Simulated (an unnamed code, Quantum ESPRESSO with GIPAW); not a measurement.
# Geometry and NMR shieldings of TlF, part 2 of 2

Shieldings are sensitive to bond lengths. How much do they change when the atoms of TlF are relaxed?

DFT, PBEsol, plane-wave PAW (pslibrary 1.0.0 recipes), relaxation.

So far. Step 2 (A first single point): The run ends at a pressure of -0.87 GPa, with forces up to 0.082 eV/Å.

**3. Relaxing the atoms**

The free atoms are relaxed at fixed cell.

relax.in reads:

```
&control
  calculation = 'relax'
  prefix = 'x'
  outdir = './tmp/'
  pseudo_dir = './'
  nstep = 50
  forc_conv_thr = 6.0d-04
  etot_conv_thr = 1.0d-05
/
&system
  ibrav = 0
  nat = 8
  ntyp = 2
  ecutwfc = 50
  ecutrho = 330
  nbnd = 40
/
&electrons
  conv_thr = 1.0d-08
  mixing_beta = 0.7
  electron_maxstep = 100
/
&ions
/
ATOMIC_SPECIES
  Tl 204.380 Tl.pbesol-dn-kjpaw_psl.1.0.0-gipaw.UPF
  F 18.998 F.pbesol-n-kjpaw_psl.1.0.0-gipaw.UPF
CELL_PARAMETERS angstrom
  6.09556000 0.00000000 0.00000000
  0.00000000 5.48860000 0.00000000
  0.00000000 0.00000000 5.18300000
ATOMIC_POSITIONS crystal
  Tl 0.74500000 0.50960000 0.25000000
  Tl 0.25500000 0.49040000 0.75000000
  Tl 0.74500000 0.99040000 0.75000000
  Tl 0.25500000 0.00960000 0.25000000
  F 0.14070000 0.56280000 0.25000000
  F 0.85930000 0.43720000 0.75000000
  F 0.14070000 0.93720000 0.75000000
  F 0.85930000 0.06280000 0.25000000
K_POINTS automatic
  4 4 5 1 1 1
```

Started as:

```
$ mpirun -np 4 pw.x -nk 4 -in relax.in > relax.out
```

Output:

```text
using ibrav=0 with symmetry is DISCOURAGED, use correct ibrav instead

     bravais-lattice index     =            0
     lattice parameter (alat)  =      11.5189  a.u.
     unit-cell volume          =    1170.1809 (a.u.)^3
     number of atoms/cell      =            8
     number of atomic types    =            2
     number of electrons       =        80.00
     number of Kohn-Sham states=           40
     kinetic-energy cutoff     =      50.0000  Ry
     charge density cutoff     =     330.0000  Ry
     scf convergence threshold =      1.0E-08
     mixing beta               =       0.7000
     number of iterations used =            8  plain     mixing
     energy convergence thresh.=      1.0E-05
     force convergence thresh. =      6.0E-04
     Exchange-correlation= SLA-PW-PSX-PSC
                           (   1   4  10   8   0   0   0)
     nstep                     =           50

     celldm(1)=  11.518939  celldm(2)=   0.000000  celldm(3)=   0.000000
     celldm(4)=   0.000000  celldm(5)=   0.000000  celldm(6)=   0.000000

     crystal axes: (cart. coord. in units of alat)
               a(1) = (   1.000000   0.000000   0.000000 )
               a(2) = (   0.000000   0.900426   0.000000 )
               a(3) = (   0.000000   0.000000   0.850291 )

     reciprocal axes: (cart. coord. in units 2 pi/alat)
               b(1) = (  1.000000  0.000000  0.000000 )
               b(2) = (  0.000000  1.110586  0.000000 )
               b(3) = (  0.000000  0.000000  1.176068 )

     PseudoPot. # 1 for Tl read from file:
     ./Tl.pbesol-dn-kjpaw_psl.1.0.0-gipaw.UPF

     PseudoPot. # 2 for F  read from file:
     ./F.pbesol-n-kjpaw_psl.1.0.0-gipaw.UPF

     atomic species   valence    mass     pseudopotential
     Tl               13.00   204.38000     Tl( 1.00)
     F                 7.00    18.99800     F ( 1.00)

      8 Sym. Ops., with inversion, found ( 6 have fractional translation)

   Cartesian axes

     site n.     atom                  positions (alat units)
         1        Tl     tau(   1) = (   0.7450000   0.4588570   0.2125728  )
         2        Tl     tau(   2) = (   0.2550000   0.4415689   0.6377183  )
         3        Tl     tau(   3) = (   0.7450000   0.8917818   0.6377183  )
         4        Tl     tau(   4) = (   0.2550000   0.0086441   0.2125728  )
         5        F      tau(   5) = (   0.1407000   0.5067597   0.2125728  )
         6        F      tau(   6) = (   0.8593000   0.3936662   0.6377183  )
         7        F      tau(   7) = (   0.1407000   0.8438791   0.6377183  )
         8        F      tau(   8) = (   0.8593000   0.0565467   0.2125728  )

     number of k points=    12
                       cart. coord. in units 2pi/alat
        k(    1) = (   0.1250000   0.1388232   0.1176068), wk =   0.2000000
        k(    2) = (   0.1250000   0.1388232   0.3528204), wk =   0.2000000
        k(    3) = (   0.1250000   0.1388232  -0.5880340), wk =   0.1000000
        k(    4) = (   0.1250000   0.4164696   0.1176068), wk =   0.2000000
        k(    5) = (   0.1250000   0.4164696   0.3528204), wk =   0.2000000
        k(    6) = (   0.1250000   0.4164696  -0.5880340), wk =   0.1000000
        k(    7) = (   0.3750000   0.1388232   0.1176068), wk =   0.2000000
        k(    8) = (   0.3750000   0.1388232   0.3528204), wk =   0.2000000
        k(    9) = (   0.3750000   0.1388232  -0.5880340), wk =   0.1000000
        k(   10) = (   0.3750000   0.4164696   0.1176068), wk =   0.2000000
        k(   11) = (   0.3750000   0.4164696   0.3528204), wk =   0.2000000
        k(   12) = (   0.3750000   0.4164696  -0.5880340), wk =   0.1000000

     Dense  grid:   118413 G-vectors     FFT dimensions: (  72,  60,  60)

     Smooth grid:    55821 G-vectors     FFT dimensions: (  54,  48,  48)

     Initial potential from superposition of free atoms

     starting charge      79.9824, renormalised to      80.0000
     Starting wfcs are   52 randomized atomic wfcs

     Self-consistent Calculation

     iteration #  1     ecut=    50.00 Ry     beta= 0.70
     Davidson diagonalization with overlap
     ethr =  1.00E-02,  avg # of iterations =  1.0

     total energy              =   -3538.20762801 Ry
     estimated scf accuracy    <       1.14067399 Ry

     iteration #  2     ecut=    50.00 Ry     beta= 0.70
     Davidson diagonalization with overlap
     ethr =  1.43E-03,  avg # of iterations =  4.4

     total energy              =   -3538.19042295 Ry
     estimated scf accuracy    <       3.45211928 Ry

     iteration #  3     ecut=    50.00 Ry     beta= 0.70
     Davidson diagonalization with overlap
     ethr =  1.43E-03,  avg # of iterations =  3.1

     total energy              =   -3538.82882194 Ry
     estimated scf accuracy    <       0.01391744 Ry

     iteration #  4     ecut=    50.00 Ry     beta= 0.70
     Davidson diagonalization with overlap
     ethr =  1.74E-05,  avg # of iterations =  3.8

     total energy              =   -3538.83283877 Ry
     estimated scf accuracy    <       0.01190179 Ry

     iteration #  5     ecut=    50.00 Ry     beta= 0.70
     Davidson diagonalization with overlap
     ethr =  1.49E-05,  avg # of iterations =  2.0

     total energy              =   -3538.83434813 Ry
     estimated scf accuracy    <       0.00040525 Ry

[...]
Self-consistent Calculation

[...]
Threshold (ethr) on eigenvalues was too large:
     Diagonalizing with lowered threshold

[...]
End of self-consistent calculation
     [one-electron energies left out]

!    total energy              =   -3538.83481094 Ry
     total all-electron energy =   -162721.596711 Ry
[...]
The total energy is the sum of the following terms:
     one-electron contribution =    -205.33331895 Ry
     hartree contribution      =     170.81291184 Ry
     xc contribution           =    -166.31276660 Ry
     ewald contribution        =    -439.90986757 Ry
     one-center paw contrib.   =   -2898.09176964 Ry

     convergence has been achieved in   8 iterations

     Forces acting on atoms (cartesian axes, Ry/au):

[...]
Total force =     0.002289     Total SCF correction =     0.000056
     Energy error            =      7.4E-05 Ry
     Gradient error          =      1.1E-03 Ry/Bohr

     number of scf cycles    =   6
     number of bfgs steps    =   5

     energy             old  =   -3538.8347370370 Ry
     energy             new  =   -3538.8348109381 Ry

     CASE: energy            _new < energy            _old

     new trust radius        =       0.0108927111 bohr
     new conv_thr            =       0.0000000002 Ry

ATOMIC_POSITIONS (crystal)
[...]
XML data file
     NEW-OLD atomic charge density approx. for the potential

     Self-consistent Calculation

[...]
Threshold (ethr) on eigenvalues was too large:
     Diagonalizing with lowered threshold

[...]
total energy              =   -3538.83483930 Ry
[...]
End of self-consistent calculation
     [one-electron energies left out]

!    total energy              =   -3538.83483930 Ry
     total all-electron energy =   -162721.596740 Ry
[...]
The total energy is the sum of the following terms:
     one-electron contribution =    -205.56236864 Ry
     hartree contribution      =     170.92935588 Ry
     xc contribution           =    -166.31624482 Ry
     ewald contribution        =    -439.79336186 Ry
     one-center paw contrib.   =   -2898.09221985 Ry

     convergence has been achieved in   8 iterations

     Forces acting on atoms (cartesian axes, Ry/au):

[...]
Total force =     0.001722     Total SCF correction =     0.000069
     Energy error            =      2.8E-05 Ry
     Gradient error          =      5.9E-04 Ry/Bohr

     number of scf cycles    =   7
     number of bfgs steps    =   6

     energy             old  =   -3538.8348109381 Ry
     energy             new  =   -3538.8348392983 Ry

     CASE: energy            _new < energy            _old

     new trust radius        =       0.0012451043 bohr
     new conv_thr            =            1.0E-10 Ry

ATOMIC_POSITIONS (crystal)
[...]
XML data file
     NEW-OLD atomic charge density approx. for the potential

     Self-consistent Calculation

     iteration #  1     ecut=    50.00 Ry     beta= 0.70
[...]
Threshold (ethr) on eigenvalues was too large:
     Diagonalizing with lowered threshold

     Davidson diagonalization with overlap
     ethr =  4.05E-10,  avg # of iterations =  5.0

     total energy              =   -3538.83484217 Ry
     estimated scf accuracy    <       0.00000020 Ry

     iteration #  2     ecut=    50.00 Ry     beta= 0.70
     Davidson diagonalization with overlap
     ethr =  2.55E-10,  avg # of iterations =  2.0

     total energy              =   -3538.83484220 Ry
     estimated scf accuracy    <       0.00000001 Ry

     iteration #  3     ecut=    50.00 Ry     beta= 0.70
     Davidson diagonalization with overlap
     ethr =  1.58E-11,  avg # of iterations =  3.1

     total energy              =   -3538.83484220 Ry
     estimated scf accuracy    <          2.4E-09 Ry

     iteration #  4     ecut=    50.00 Ry     beta= 0.70
     Davidson diagonalization with overlap
     ethr =  2.98E-12,  avg # of iterations =  3.2

     total energy              =   -3538.83484220 Ry
     estimated scf accuracy    <          1.2E-10 Ry

     iteration #  5     ecut=    50.00 Ry     beta= 0.70
     Davidson diagonalization with overlap
     ethr =  1.54E-13,  avg # of iterations =  3.6

     End of self-consistent calculation
     [one-electron energies left out]

!    total energy              =   -3538.83484220 Ry
     total all-electron energy =   -162721.596743 Ry
     estimated scf accuracy    <          1.5E-11 Ry

     The total energy is the sum of the following terms:
     one-electron contribution =    -205.50360952 Ry
     hartree contribution      =     170.90015105 Ry
     xc contribution           =    -166.31601307 Ry
     ewald contribution        =    -439.82318364 Ry
     one-center paw contrib.   =   -2898.09218702 Ry

     convergence has been achieved in   5 iterations

     Forces acting on atoms (cartesian axes, Ry/au):

[...]
atom    4 type  1   force =     0.00053812    0.00035135    0.00000000
     atom    5 type  2   force =     0.00044885    0.00005867    0.00000000
     atom    6 type  2   force =    -0.00044885   -0.00005867    0.00000000
     atom    7 type  2   force =     0.00044885   -0.00005867    0.00000000
     atom    8 type  2   force =    -0.00044885    0.00005867    0.00000000

     Total force =     0.001572     Total SCF correction =     0.000010
     Energy error            =      2.9E-06 Ry
     Gradient error          =      5.4E-04 Ry/Bohr

     bfgs converged in   8 scf cycles and   7 bfgs steps
     (criteria: energy <  1.0E-05 Ry, force <  6.0E-04 Ry/Bohr)

     End of BFGS Geometry Optimization

     Final energy             =   -3538.8348421994 Ry

     File ./tmp/x.bfgs deleted, as requested
Begin final coordinates

ATOMIC_POSITIONS (crystal)
[...]
Tl               0.2531832474        0.0073501301        0.2500000000
F                0.1438054264        0.5641465964        0.2500000000
F                0.8561945736        0.4358534036        0.7500000000
F                0.1438054264        0.9358534036        0.7500000000
F                0.8561945736        0.0641465964        0.2500000000
End final coordinates

     XML data file, charge density, pseudopotentials, collected wavefunctions

   JOB DONE.
```

Step by step:

| step | energy less that of the first step (eV) | largest force (eV/Å) |
| --- | --- | --- |
| 1 | 0.0000 | 0.0684 |
| 2 | -0.0007 | 0.0615 |
| 3 | -0.0014 | 0.0573 |
| 4 | -0.0023 | 0.0513 |
| 5 | -0.0034 | 0.0423 |
| 6 | -0.0044 | 0.0286 |
| 7 | -0.0048 | 0.0175 |
| 8 | -0.0048 | 0.0165 |

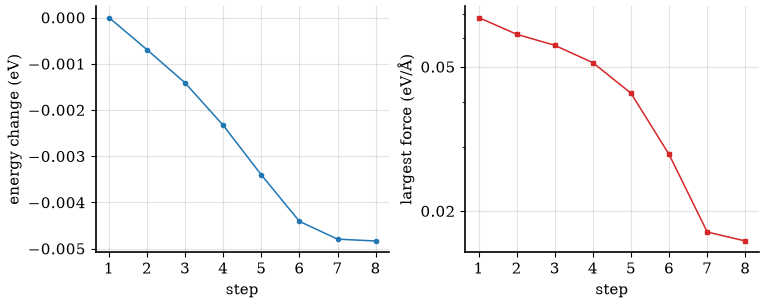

Energy and largest force along the relaxation.

The atoms that moved most (Å):

| atom | dx | dy | dz | length |
| --- | --- | --- | --- | --- |
| F7 | 0.019 | -0.007 | 0.000 | 0.020 |
| F5 | 0.019 | 0.007 | 0.000 | 0.020 |
| F8 | -0.019 | 0.007 | 0.000 | 0.020 |
| F6 | -0.019 | -0.007 | 0.000 | 0.020 |
| Tl1 | 0.011 | -0.012 | 0.000 | 0.017 |
| Tl3 | 0.011 | 0.012 | 0.000 | 0.017 |
| Tl4 | -0.011 | -0.012 | 0.000 | 0.017 |
| Tl2 | -0.011 | 0.012 | 0.000 | 0.017 |

The relaxed structure:

```xyz
8
Lattice="6.0956 0.0000 0.0000 0.0000 5.4886 0.0000 0.0000 0.0000 5.1830" Properties=species:S:1:pos:R:3 pbc="T T T"
Tl    4.5523    2.7846    1.2957
Tl    1.5433    2.7040    3.8872
Tl    4.5523    5.4483    3.8872
Tl    1.5433    0.0403    1.2957
F     0.8766    3.0964    1.2957
F     5.2190    2.3922    3.8872
F     0.8766    5.1365    3.8872
F     5.2190    0.3521    1.2957
```

The relaxation ends 0.6 meV an atom lower, with a largest force of 0.017 eV/Å.

**4. Shieldings on the relaxed structure**

The current that a uniform magnetic field induces gives the shielding at each nucleus.

pw.x and gipaw.x (a patched development version of Quantum ESPRESSO), PBEsol, 55 Ry, mesh 5×5×6.

nmr.in reads:

```
&inputgipaw
  job = 'nmr'
  prefix = 'x'
  tmp_dir = './tmp/'
  restart_mode = 'from_scratch'
  verbosity = 'low'
  q_gipaw = 0.01
  spline_ps = .true.
  conv_threshold = 1.0d-14
  use_nmr_macroscopic_shape = .false.
  pawproj(1) = .true.
  pawproj(2) = .true.
/
```

Started as:

```
$ mpirun -np 4 gipaw.x -in nmr.in > nmr.out
```

Output:

```text
[banner, memory and clock lines left out]
[a note of our patched build left out]

     Parallelizing q-star over 1 images

     IMPORTANT: XC functional enforced from input :
     Exchange-correlation= PBESOL
                           (   1   4  10   8   0   0   0)
     Any further DFT definition will be discarded
     Please, verify this is what you really want

[...]
alpha_pv=     41.4831 eV

     spline_ps is .false., expect some extrapolation errors

     q-space interpolation up to    66.00 Rydberg

     GIPAW job: nmr
     NMR macroscopic correction: no
[...]
Computing the magnetic susceptibility     isolve=0    ethr=  0.1000E-13
     Starting from scratch
     k-point #    1 of    27      pool #  1
[...]
End of magnetic susceptibility calculation

     f-sum rule (1st term):
           -73.5835          0.0000          0.0000
             0.0000        -73.5742          0.0000
             0.0000          0.0000        -73.5711

     f-sum rule (2nd term):
[...]
Atom  8  F   pos: (  0.856195  0.057759  0.212573)  para_lq sigma:        -347.20
[...]
Total NMR chemical shifts in ppm: ---------------------------------------
     (adopting the Simpson convention for anisotropy and asymmetry)-----------

     Atom  1  Tl  pos: (  0.746817  0.456831  0.212573)  Total sigma:        9146.84
[...]
Tl      1    anisotropy:    472.38    eta:    0.1304
[...]
Atom  2  Tl  pos: (  0.253183  0.443595  0.637718)  Total sigma:        9146.84
[...]
Atom  3  Tl  pos: (  0.746817  0.893808  0.637718)  Total sigma:        9146.84
[...]
Atom  4  Tl  pos: (  0.253183  0.006618  0.212573)  Total sigma:        9146.84
[...]
Atom  5  F   pos: (  0.143805  0.507972  0.212573)  Total sigma:         127.39
[...]
F       5    anisotropy:     43.93    eta:    0.1313
[...]
Atom  6  F   pos: (  0.856195  0.392454  0.637718)  Total sigma:         127.39
[...]
Atom  7  F   pos: (  0.143805  0.842667  0.637718)  Total sigma:         127.39
[...]
Atom  8  F   pos: (  0.856195  0.057759  0.212573)  Total sigma:         127.39
[...]
```

Before and after:

| site | atom no. | mean bond before (Å) | after (Å) | σ_iso before (ppm) | after (ppm) |
| --- | --- | --- | --- | --- | --- |
| Tl | 1 | 2.704 | 2.700 | 9151.1 | 9146.8 |
| F | 5 | 2.704 | 2.700 | 126.5 | 127.4 |

**5. Results**

| Item | Value |
| --- | --- |
| σ_iso of Tl | 9147 ppm |
| σ_iso of F | 127.4 ppm |

The largest change of shielding is -4.3 ppm, on Tl. The largest move of an atom is 0.020 Å in the cell's frame. Spin-orbit coupling is missing, which matters for Tl and for the light atoms bound to such centres. The scalar-relativistic files are used with non-relativistic response operators, which weighs most on the heavy atoms' own shieldings. This build of gipaw.x prints that it is not audited and that its numbers are no references by themselves. The session's other runs are not shown; 0 of its 12 runs failed.

[Banner, clock, file and message-heading lines were taken out of the pw.x and gipaw.x logs.]

[Logs are printed without paths, hosts, clocks, repeated set-up lines and the standing remarks that a program may print on its own settings, such as how far it seeks lower states.]

[Hosts, paths, dates, database ids (printed as entryN), source tags and the programs' standing remarks are cut or masked in the printed files.]

[This study's Quantum ESPRESSO runs used a patched development version (8.0dev).]
